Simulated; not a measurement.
**AlGe+ (triplet): correlated methods under varied settings**

Aim: run AlGe+ (triplet) at one geometry under a spread of methods and options, and see what each costs and gives.

Computed with an electronic-structure code, Gaussian basis. Level: the settings change from run to run.

10 further runs of the same task are left out: 3 that didn't finish, 7 set aside as unsound or not needed. Runs told in other sessions of the task aren't counted.

## (1) What is computed

The geometry is a PBE0/def2-TZVP stationary point (not a proven minimum) of the parent state, kept for this charge and spin. No spin-orbit coupling is included. The filled d shell of Ge may be among the frozen orbitals whatever the setting's name suggests.

2 atoms, charge 1, spin multiplicity 3.

Atoms are counted from 1 here; the program's logs count them from 0.

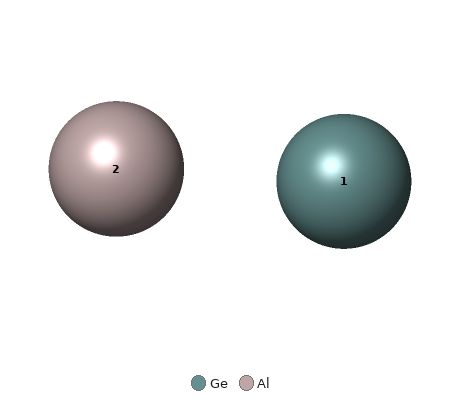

The geometry (germanium teal, aluminium light grey); atoms are numbered from 1 in the order of the file.

## (2) BCCD(T) on ROHF/def2-SVP

in.yaml reads:

```yaml
crystal:
  periodic: [false, false, false]
  atoms:
    - {symbol: Ge, position_ang: [0.000000, 0.000000, 0.000000]}
    - {symbol: Al, position_ang: [0.000000, 0.000000, 2.446378]}
basis:
  gaussian: {orbitals: def2-SVP}
total_charge: 1
magnetization: {spin_polarized: false, initial_magnetization: 2}
correlation: {method: bccd_t, electrons: outside_noble_gas, diis_vectors: 4}
accuracy: high
```

The run is started by

```sh
$ dft run in.yaml --threads 1 --pin off --events-out ev --progress --plain --max-ram 2393MiB
```

The log of the run:

```text
Functional definition: HF
  name "HF"
  cite "Fock, Z. Phys. 61, 126 (1930) doi:10.1007/BF01340294"
  parent pbe
  exchange = exact_x
  correlation = 0
804 factors; integrals over basis functions are off by at most 4.4e-9 eV
mean field evaluation 1: about -63038.2713 eV, gradient 8.8e0 eV
mean field evaluation 2: about -63038.3412 eV, gradient 8.8e0 eV
mean field evaluation 4: about -63038.7149 eV, gradient 1.1e0 eV
mean field evaluation 8: about -63038.7395 eV, gradient 2.3e-1 eV
mean field evaluation 16: about -63038.7416 eV, gradient 1.8e-7 eV
mean field evaluation 32: about -63038.9310 eV, gradient 1.1e0 eV
mean field evaluation 64: about -63038.7415 eV, gradient 4.9e-3 eV
mean field evaluation 96: about -63038.9549 eV, gradient 1.0e-4 eV
mean field evaluation 128: about -63038.7416 eV, gradient 6.0e-9 eV
mean field evaluation 160: about -63038.7340 eV, gradient 7.6e-1 eV
mean field evaluation 192: about -63038.9523 eV, gradient 2.1e-1 eV
mean field evaluation 224: about -63036.2115 eV, gradient 4.0e-2 eV
mean field evaluation 256: about -63035.3745 eV, gradient 1.4e-3 eV
mean field evaluation 288: about -63034.6814 eV, gradient 1.7e-3 eV
mean field evaluation 320: about -63035.8399 eV, gradient 4.3e-3 eV
mean field evaluation 352: about -63034.9352 eV, gradient 2.3e-2 eV
mean field evaluation 384: about -63038.9428 eV, gradient 7.3e-1 eV
mean field evaluation 416: about -63036.2116 eV, gradient 1.2e-2 eV
mean field evaluation 448: about -63032.7842 eV, gradient 1.7e1 eV
mean field evaluation 480: about -63035.3794 eV, gradient 7.5e-1 eV
mean field evaluation 512: about -63035.8398 eV, gradient 1.6e-2 eV
mean field evaluation 544: about -63038.9540 eV, gradient 8.3e-2 eV
mean field evaluation 576: about -63036.5146 eV, gradient 2.4e0 eV
mean field evaluation 608: about -63035.4914 eV, gradient 3.5e-4 eV
mean field evaluation 640: about -63034.9352 eV, gradient 1.6e-2 eV
mean field evaluation 672: about -63034.6753 eV, gradient 1.3e-1 eV
mean field -63038.95494729 eV, -2316.6388649746 hartree, gradient 9.9e-9 eV, S^2 2.000000; 16 other end points of the search recorded, 0 dependent functions left out
mean field evaluation 704: about -63038.7557 eV, gradient 7.6e-1 eV
mean field evaluation 736: about -63038.9480 eV, gradient 1.0e-1 eV
mean field evaluation 768: about -63039.1566 eV, gradient 1.4e-1 eV
mean field evaluation 800: about -63039.1581 eV, gradient 1.5e-1 eV
mean field evaluation 832: about -63039.1586 eV, gradient 4.6e-1 eV
determinant -63038.95494729 eV, -2316.6388649746 hartree, with singles and doubles -63041.96924200 eV, -2316.7496382619 hartree
determinant -63038.74155004 eV, -2316.6310227701 hartree, with singles and doubles -63041.93099382 eV, -2316.7482326674 hartree
determinant -63036.21156250 eV, -2316.5380474432 hartree, with singles and doubles -63039.29719946 eV, -2316.6514425099 hartree
determinant -63035.83985744 eV, -2316.5243875341 hartree, with singles and doubles -63038.73168432 eV, -2316.6306602118 hartree
determinant -63035.49135464 eV, -2316.5115802924 hartree, with singles and doubles -63038.65209925 eV, -2316.6277355143 hartree
determinant -63038.95494729 eV, -2316.6388649746 hartree, with singles and doubles -63041.96888676 eV, -2316.7496252070 hartree
determinant -63038.74155004 eV, -2316.6310227701 hartree, with singles and doubles -63041.93071045 eV, -2316.7482222537 hartree
19 core orbitals not correlated: weight in the atoms' cores, before any rotation towards them, 1.000 or more for the frozen orbitals, at most 0.000 for the correlated occupied ones
reference -63038.74155004 eV, -2316.6310227701 hartree; 4, 2 occupied and 27, 29 virtual orbitals, 804 factors
second order -2.40979815 eV of doubles, -0.05821388 eV of singles
cycle   1  -3.17986025 eV  change    9.3e-3 eV  update   1.3e-2
cycle   2  -3.17762858 eV  change    2.2e-3 eV  update   4.2e-3
cycle   3  -3.17486711 eV  change    2.8e-3 eV  update   2.9e-3
cycle   4  -3.17393345 eV  change    9.3e-4 eV  update   1.8e-3
cycle   5  -3.17442448 eV  change   -4.9e-4 eV  update   1.1e-3
cycle   6  -3.17444355 eV  change   -1.9e-5 eV  update   6.2e-4
cycle   7  -3.17452633 eV  change   -8.3e-5 eV  update   3.4e-4
cycle   8  -3.17439247 eV  change    1.3e-4 eV  update   1.8e-4
cycle   9  -3.17440255 eV  change   -1.0e-5 eV  update   7.2e-5
cycle  10  -3.17438954 eV  change    1.3e-5 eV  update   3.7e-5
cycle  11  -3.17439089 eV  change   -1.3e-6 eV  update   1.7e-5
cycle  12  -3.17439707 eV  change   -6.2e-6 eV  update   7.9e-6
cycle  13  -3.17439691 eV  change    1.7e-7 eV  update   4.1e-6
cycle  14  -3.17439727 eV  change   -3.7e-7 eV  update   2.3e-6
cycle  15  -3.17439618 eV  change    1.1e-6 eV  update   1.5e-6
cycle  16  -3.17439592 eV  change    2.6e-7 eV  update   1.1e-6
cycle  17  -3.17439568 eV  change    2.4e-7 eV  update   6.7e-7
cycle  18  -3.17439559 eV  change    9.1e-8 eV  update   4.0e-7
cycle  19  -3.17439572 eV  change   -1.3e-7 eV  update   2.2e-7
cycle  20  -3.17439578 eV  change   -6.6e-8 eV  update   1.2e-7
cycle  21  -3.17439581 eV  change   -3.0e-8 eV  update   8.6e-8
cycle  22  -3.17439580 eV  change    9.5e-9 eV  update   5.7e-8
cycle  23  -3.17439586 eV  change   -5.6e-8 eV  update   4.1e-8
cycle  24  -3.17439566 eV  change    2.0e-7 eV  update   1.2e-7
cycle  25  -3.17439567 eV  change   -5.7e-9 eV  update   6.0e-8
cycle  26  -3.17439565 eV  change    2.1e-8 eV  update   3.1e-8
cycle  27  -3.17439565 eV  change   8.4e-10 eV  update   1.5e-8
cycle  28  -3.17439565 eV  change   -7.8e-9 eV  update   7.7e-9
cycle  29  -3.17439565 eV  change   -1.2e-9 eV  update   4.1e-9
cycle  30  -3.17439566 eV  change  -6.9e-10 eV  update   1.8e-9
cycle  31  -3.17439566 eV  change   3.0e-10 eV  update  9.0e-10
cycle  32  -3.17439566 eV  change  -1.9e-10 eV  update  4.5e-10
perturbative correction -0.16949988 eV, -0.0062290056 hartree
Total energy: -63042.08544557 eV, -2316.7539086644 hartree
```

Wall time 13 s (1 thread of INTEL XEON PLATINUM 8581C at 2.10GHz, shared host).

From the report: correlation -3.3439 eV; largest double amplitude 0.15.

## (3) CCSDT on UHF/def2-SVPD

in.yaml reads:

```yaml
crystal:
  periodic: [false, false, false]
  atoms:
    - {symbol: Ge, position_ang: [0.000000, 0.000000, 0.000000]}
    - {symbol: Al, position_ang: [0.000000, 0.000000, 2.446378]}
basis:
  gaussian: {orbitals: def2-SVPD, fitting: {mean_field: def2-universal-jkfit}, point_charges: [{charge: 0.50, position_ang: [4.595, 0.993, -0.512]}]}
total_charge: 1
magnetization: {spin_polarized: true, initial_magnetization: 2}
correlation: {method: ccsdt, electrons: outside_noble_gas}
accuracy: high
scf: {lower_state_search: off}
```

Launched as before.

The log of the run:

```text
Functional definition: HF
  name "HF"
  cite "Fock, Z. Phys. 61, 126 (1930) doi:10.1007/BF01340294"
  parent pbe
  exchange = exact_x
  correlation = 0
these checks for a lower state are left out or cut short: stability, starts, cluster_reference, orbital_swaps, neighbouring_geometries, increment
394 factors; integrals over basis functions are off by at most 1.5e-1 eV
mean field evaluation 1: about -63036.9815 eV, gradient 7.9e0 eV
mean field evaluation 2: about -63037.5002 eV, gradient 5.1e0 eV
mean field evaluation 4: about -63037.6382 eV, gradient 6.0e-1 eV
mean field evaluation 8: about -63037.6642 eV, gradient 4.3e-1 eV
mean field -63037.80141916 eV, -2316.5964735975 hartree, gradient 9.4e-8 eV, S^2 2.396907; 0 other end points of the search recorded, 0 dependent functions left out
19 core orbitals not correlated: weight in the atoms' cores, before any rotation towards them, 1.000 or more for the frozen orbitals, at most 0.000 for the correlated occupied ones
reference -63037.80141916 eV, -2316.5964735975 hartree; 4, 2 occupied and 39, 41 virtual orbitals, 394 factors
second order -2.10361179 eV of doubles, -0.00000000 eV of singles
cycle   1  -2.53179998 eV  change   -4.3e-1 eV  update   9.2e-2
cycle   2  -2.89488091 eV  change   -3.6e-1 eV  update   6.0e-2
cycle   3  -3.02814959 eV  change   -1.3e-1 eV  update   4.3e-2
cycle   4  -3.12268487 eV  change   -9.5e-2 eV  update   2.9e-2
cycle   5  -3.15780818 eV  change   -3.5e-2 eV  update   1.4e-2
cycle   6  -3.16579758 eV  change   -8.0e-3 eV  update   8.4e-3
cycle   7  -3.16825118 eV  change   -2.5e-3 eV  update   5.3e-3
cycle   8  -3.17913507 eV  change   -1.1e-2 eV  update   4.0e-3
cycle   9  -3.17624144 eV  change    2.9e-3 eV  update   2.8e-3
cycle  10  -3.17996197 eV  change   -3.7e-3 eV  update   1.9e-3
cycle  11  -3.17959476 eV  change    3.7e-4 eV  update   1.6e-3
cycle  12  -3.17988566 eV  change   -2.9e-4 eV  update   1.4e-3
cycle  13  -3.18010749 eV  change   -2.2e-4 eV  update   1.3e-3
cycle  14  -3.18032681 eV  change   -2.2e-4 eV  update   1.2e-3
cycle  15  -3.18095888 eV  change   -6.3e-4 eV  update   9.8e-4
cycle  16  -3.18147026 eV  change   -5.1e-4 eV  update   7.3e-4
cycle  17  -3.18149877 eV  change   -2.9e-5 eV  update   4.8e-4
cycle  18  -3.18121451 eV  change    2.8e-4 eV  update   2.6e-4
cycle  19  -3.18106907 eV  change    1.5e-4 eV  update   1.3e-4
cycle  20  -3.18107698 eV  change   -7.9e-6 eV  update   7.5e-5
cycle  21  -3.18112293 eV  change   -4.6e-5 eV  update   4.7e-5
cycle  22  -3.18114832 eV  change   -2.5e-5 eV  update   3.2e-5
cycle  23  -3.18113859 eV  change    9.7e-6 eV  update   1.9e-5
cycle  24  -3.18112228 eV  change    1.6e-5 eV  update   1.1e-5
cycle  25  -3.18111588 eV  change    6.4e-6 eV  update   6.0e-6
cycle  26  -3.18111513 eV  change    7.4e-7 eV  update   3.5e-6
cycle  27  -3.18111548 eV  change   -3.4e-7 eV  update   2.0e-6
cycle  28  -3.18111496 eV  change    5.2e-7 eV  update   1.5e-6
cycle  29  -3.18111398 eV  change    9.8e-7 eV  update   1.0e-6
cycle  30  -3.18111237 eV  change    1.6e-6 eV  update   7.3e-7
cycle  31  -3.18111121 eV  change    1.2e-6 eV  update   4.8e-7
cycle  32  -3.18111083 eV  change    3.7e-7 eV  update   3.2e-7
cycle  33  -3.18111078 eV  change    5.7e-8 eV  update   2.3e-7
cycle  34  -3.18111077 eV  change    5.9e-9 eV  update   1.4e-7
cycle  35  -3.18111080 eV  change   -3.1e-8 eV  update   9.6e-8
cycle  36  -3.18111086 eV  change   -6.3e-8 eV  update   6.9e-8
cycle  37  -3.18111091 eV  change   -4.9e-8 eV  update   5.2e-8
cycle  38  -3.18111089 eV  change    2.6e-8 eV  update   4.6e-8
cycle  39  -3.18111089 eV  change    2.3e-9 eV  update   2.9e-8
cycle  40  -3.18111088 eV  change    2.6e-9 eV  update   1.8e-8
cycle  41  -3.18111088 eV  change    1.3e-9 eV  update   9.2e-9
cycle  42  -3.18111088 eV  change    2.2e-9 eV  update   6.0e-9
cycle  43  -3.18111087 eV  change    5.3e-9 eV  update   3.9e-9
cycle  44  -3.18111087 eV  change    2.9e-9 eV  update   2.3e-9
cycle  45  -3.18111087 eV  change  -2.7e-11 eV  update   1.4e-9
cycle  46  -3.18111087 eV  change  -6.3e-10 eV  update  9.3e-10
cycle  47  -3.18111087 eV  change  -1.4e-10 eV  update  5.9e-10
cycle  48  -3.18111087 eV  change   5.2e-10 eV  update  4.5e-10
cycle  49  -3.18111087 eV  change   7.6e-10 eV  update  3.5e-10
cycle  50  -3.18111087 eV  change   3.5e-10 eV  update  2.3e-10
Total energy: -63040.98253003 eV, -2316.7133772658 hartree
Checks for a lower state left out: stability, starts, cluster_reference, orbital_swaps, neighbouring_geometries, increment
```

Wall time 17 s (1 thread of INTEL XEON PLATINUM 8581C at 2.10GHz, shared host); peak memory 0.25 GiB.

From the report: ⟨S²⟩ of the determinant 2.397 (pure triplet: 2.00); correlation -3.1811 eV; T1 0.105; largest double amplitude 0.19.

## (4) CCSDT(Q)/B on UHF/6-31G

in.yaml reads:

```yaml
crystal:
  periodic: [false, false, false]
  atoms:
    - {symbol: Ge, position_ang: [0.000000, 0.000000, 0.000000]}
    - {symbol: Al, position_ang: [0.000000, 0.000000, 2.446378]}
basis:
  gaussian: {orbitals: 6-31G, fitting: {mean_field: def2-universal-jkfit}}
total_charge: 1
magnetization: {spin_polarized: true, initial_magnetization: 2}
correlation: {method: ccsdt_q_b, electrons: outside_noble_gas}
```

Launched as before.

The log of the run:

```text
Functional definition: HF
  name "HF"
  cite "Fock, Z. Phys. 61, 126 (1930) doi:10.1007/BF01340294"
  parent pbe
  exchange = exact_x
  correlation = 0
394 factors; integrals over basis functions are off by at most 2.2e-3 eV
mean field evaluation 1: about -63037.9208 eV, gradient 7.0e0 eV
mean field evaluation 2: about -63038.3335 eV, gradient 4.3e0 eV
mean field evaluation 4: about -63038.4608 eV, gradient 6.4e-1 eV
mean field evaluation 8: about -63038.5014 eV, gradient 5.7e-1 eV
mean field evaluation 16: about -63038.4356 eV, gradient 9.2e-1 eV
mean field evaluation 32: about -63038.4371 eV, gradient 7.8e-1 eV
mean field evaluation 64: about -63038.6526 eV, gradient 1.7e-2 eV
mean field evaluation 96: about -63038.7076 eV, gradient 2.4e0 eV
mean field evaluation 128: about -63036.2852 eV, gradient 7.0e-2 eV
mean field evaluation 160: about -63036.1507 eV, gradient 5.1e-1 eV
mean field evaluation 192: about -63035.4722 eV, gradient 5.5e-1 eV
mean field evaluation 224: about -63035.2108 eV, gradient 2.1e0 eV
mean field evaluation 256: about -63035.3216 eV, gradient 5.1e-1 eV
mean field evaluation 288: about -63035.3859 eV, gradient 3.0e-1 eV
mean field -63038.82715672 eV, -2316.6341687577 hartree, gradient 1.1e-6 eV, S^2 2.037184; 14 other end points of the search recorded, 0 dependent functions left out
determinant -63038.82715672 eV, -2316.6341687577 hartree, with singles and doubles -63040.63338227 eV, -2316.7005463222 hartree
determinant -63038.65262588 eV, -2316.6277548678 hartree, with singles and doubles -63040.56614677 eV, -2316.6980754634 hartree
determinant -63036.35901017 eV, -2316.5434660449 hartree, with singles and doubles -63037.95849309 eV, -2316.6022459582 hartree
determinant -63036.28621663 eV, -2316.5407909316 hartree, with singles and doubles -63037.96502051 eV, -2316.6024858365 hartree
determinant -63038.82715672 eV, -2316.6341687577 hartree, with singles and doubles -63040.64022273 eV, -2316.7007977045 hartree
determinant -63038.65262588 eV, -2316.6277548678 hartree, with singles and doubles -63040.59881915 eV, -2316.6992761513 hartree
19 core orbitals not correlated: weight in the atoms' cores, before any rotation towards them, 0.999 or more for the frozen orbitals, at most 0.000 for the correlated occupied ones
reference -63038.65262588 eV, -2316.6277548678 hartree; 4, 2 occupied and 19, 21 virtual orbitals, 394 factors
second order -1.13869159 eV of doubles, -0.00000000 eV of singles
cycle   1  -1.46431171 eV  change   -3.3e-1 eV  update   9.1e-2
cycle   2  -1.77258520 eV  change   -3.1e-1 eV  update   6.2e-2
cycle   3  -1.89680645 eV  change   -1.2e-1 eV  update   4.2e-2
cycle   4  -2.00045669 eV  change   -1.0e-1 eV  update   2.8e-2
cycle   5  -2.03651647 eV  change   -3.6e-2 eV  update   1.3e-2
cycle   6  -2.04357839 eV  change   -7.1e-3 eV  update   7.8e-3
cycle   7  -2.04978800 eV  change   -6.2e-3 eV  update   5.5e-3
cycle   8  -2.05895006 eV  change   -9.2e-3 eV  update   3.6e-3
cycle   9  -2.05799935 eV  change    9.5e-4 eV  update   2.0e-3
cycle  10  -2.06079130 eV  change   -2.8e-3 eV  update   9.4e-4
cycle  11  -2.05971682 eV  change    1.1e-3 eV  update   4.9e-4
cycle  12  -2.05977777 eV  change   -6.1e-5 eV  update   2.2e-4
cycle  13  -2.05978973 eV  change   -1.2e-5 eV  update   1.2e-4
cycle  14  -2.05979864 eV  change   -8.9e-6 eV  update   6.7e-5
cycle  15  -2.05983645 eV  change   -3.8e-5 eV  update   2.7e-5
cycle  16  -2.05984310 eV  change   -6.6e-6 eV  update   1.5e-5
cycle  17  -2.05983751 eV  change    5.6e-6 eV  update   5.9e-6
cycle  18  -2.05983322 eV  change    4.3e-6 eV  update   3.1e-6
cycle  19  -2.05983087 eV  change    2.4e-6 eV  update   2.1e-6
cycle  20  -2.05983055 eV  change    3.2e-7 eV  update   1.3e-6
cycle  21  -2.05983035 eV  change    1.9e-7 eV  update   8.9e-7
cycle  22  -2.05982957 eV  change    7.8e-7 eV  update   4.7e-7
cycle  23  -2.05982934 eV  change    2.4e-7 eV  update   2.8e-7
perturbative correction -0.00582366 eV, -0.0002140155 hartree
Total energy: -63040.71827888 eV, -2316.7036662152 hartree
```

It took 19 s on 1 thread of INTEL XEON PLATINUM 8581C at 2.10GHz, shared host.

From the report: ⟨S²⟩ of the determinant 2.387 (pure triplet: 2.00); correlation -2.0657 eV; T1 0.103; largest double amplitude 0.19.

## (5) BCCD on UHF/cc-pVDZ

in.yaml reads:

```yaml
crystal:
  periodic: [false, false, false]
  atoms:
    - {symbol: Ge, position_ang: [0.000000, 0.000000, 0.000000]}
    - {symbol: Al, position_ang: [0.000000, 0.000000, 2.446378]}
basis:
  gaussian: {orbitals: cc-pVDZ}
total_charge: 1
magnetization: {spin_polarized: true, initial_magnetization: 2}
correlation: {method: bccd, electrons: valence}
```

Launched as before.

The log of the run:

```text
Functional definition: HF
  name "HF"
  cite "Fock, Z. Phys. 61, 126 (1930) doi:10.1007/BF01340294"
  parent pbe
  exchange = exact_x
  correlation = 0
511 factors; integrals over basis functions are off by at most 6.6e-4 eV
mean field evaluation 1: about -63046.9056 eV, gradient 6.5e0 eV
mean field evaluation 2: about -63046.9400 eV, gradient 6.5e0 eV
mean field evaluation 4: about -63047.4714 eV, gradient 8.6e-1 eV
mean field evaluation 8: about -63047.5299 eV, gradient 4.5e-1 eV
mean field evaluation 16: about -63047.6412 eV, gradient 5.4e-4 eV
mean field evaluation 32: about -63047.3737 eV, gradient 9.1e-1 eV
mean field evaluation 64: about -63047.3748 eV, gradient 4.1e-1 eV
mean field evaluation 96: about -63047.3444 eV, gradient 5.4e-1 eV
mean field evaluation 128: about -63047.1401 eV, gradient 2.0e0 eV
mean field evaluation 160: about -63047.1598 eV, gradient 5.6e0 eV
mean field evaluation 192: about -63047.7112 eV, gradient 4.9e-1 eV
mean field evaluation 224: about -63046.6487 eV, gradient 5.8e0 eV
mean field evaluation 256: about -63047.5376 eV, gradient 4.6e-1 eV
mean field evaluation 288: about -63047.4476 eV, gradient 4.6e-1 eV
mean field evaluation 320: about -63047.4316 eV, gradient 3.9e-1 eV
mean field evaluation 352: about -63047.3170 eV, gradient 9.9e-1 eV
mean field evaluation 384: about -63045.4357 eV, gradient 3.6e-1 eV
mean field evaluation 416: about -63045.2992 eV, gradient 1.6e-2 eV
mean field evaluation 448: about -63044.8645 eV, gradient 5.3e-1 eV
mean field evaluation 480: about -63044.9228 eV, gradient 4.9e0 eV
mean field evaluation 512: about -63044.4677 eV, gradient 3.2e-1 eV
mean field evaluation 544: about -63046.5484 eV, gradient 5.6e0 eV
mean field evaluation 576: about -63044.3721 eV, gradient 6.6e-1 eV
mean field evaluation 608: about -63044.4587 eV, gradient 3.1e-1 eV
mean field evaluation 640: about -63044.5032 eV, gradient 3.8e-1 eV
mean field evaluation 672: about -63047.7871 eV, gradient 1.1e-3 eV
mean field evaluation 704: about -63044.7720 eV, gradient 1.4e0 eV
mean field -63047.78710002 eV, -2316.9634406008 hartree, gradient 1.8e-6 eV, S^2 2.039502; 15 other end points of the search recorded, 0 dependent functions left out
determinant -63047.78710002 eV, -2316.9634406008 hartree, with singles and doubles -63051.02628684 eV, -2317.0824785207 hartree
determinant -63047.64124187 eV, -2316.9580804127 hartree, with singles and doubles -63050.99099183 eV, -2317.0811814533 hartree
determinant -63045.48979628 eV, -2316.8790162454 hartree, with singles and doubles -63048.37308388 eV, -2316.9849751102 hartree
determinant -63045.29923320 eV, -2316.8720131814 hartree, with singles and doubles -63048.28874799 eV, -2316.9818758236 hartree
determinant -63044.85879643 eV, -2316.8558274289 hartree, with singles and doubles -63047.69486448 eV, -2316.9600510071 hartree
determinant -63047.78710002 eV, -2316.9634406008 hartree, with singles and doubles -63051.02572778 eV, -2317.0824579757 hartree
determinant -63047.64124187 eV, -2316.9580804127 hartree, with singles and doubles -63050.99897439 eV, -2317.0814748069 hartree
14 core orbitals not correlated: weight in the atoms' cores, before any rotation towards them, 1.000 or more for the frozen orbitals, at most 0.000 for the correlated occupied ones
reference -63047.78710002 eV, -2316.9634406008 hartree; 9, 7 occupied and 22, 24 virtual orbitals, 511 factors
second order -2.46024866 eV of doubles, -0.00000000 eV of singles
cycle   1  -3.23366463 eV  change    5.0e-3 eV  update   6.8e-3
cycle   2  -3.23065437 eV  change    3.0e-3 eV  update   1.7e-3
cycle   3  -3.22965058 eV  change    1.0e-3 eV  update   8.9e-4
cycle   4  -3.22953771 eV  change    1.1e-4 eV  update   3.6e-4
cycle   5  -3.22967949 eV  change   -1.4e-4 eV  update   1.7e-4
cycle   6  -3.22967713 eV  change    2.4e-6 eV  update   6.5e-5
cycle   7  -3.22968529 eV  change   -8.2e-6 eV  update   2.6e-5
cycle   8  -3.22968500 eV  change    2.9e-7 eV  update   1.2e-5
Total energy: -63051.01678503 eV, -2317.0821293356 hartree
```

It took 15 s on 1 thread of INTEL XEON PLATINUM 8581C at 2.10GHz, shared host.

From the report: ⟨S²⟩ of the determinant 2.040 (pure triplet: 2.00); correlation -3.2297 eV; largest double amplitude 0.08.

[end of part 1 of 2]

Hardware used for the timed runs behind this: one thread of Intel Xeon Platinum 8581C. The machines were shared, and the program was a development build.
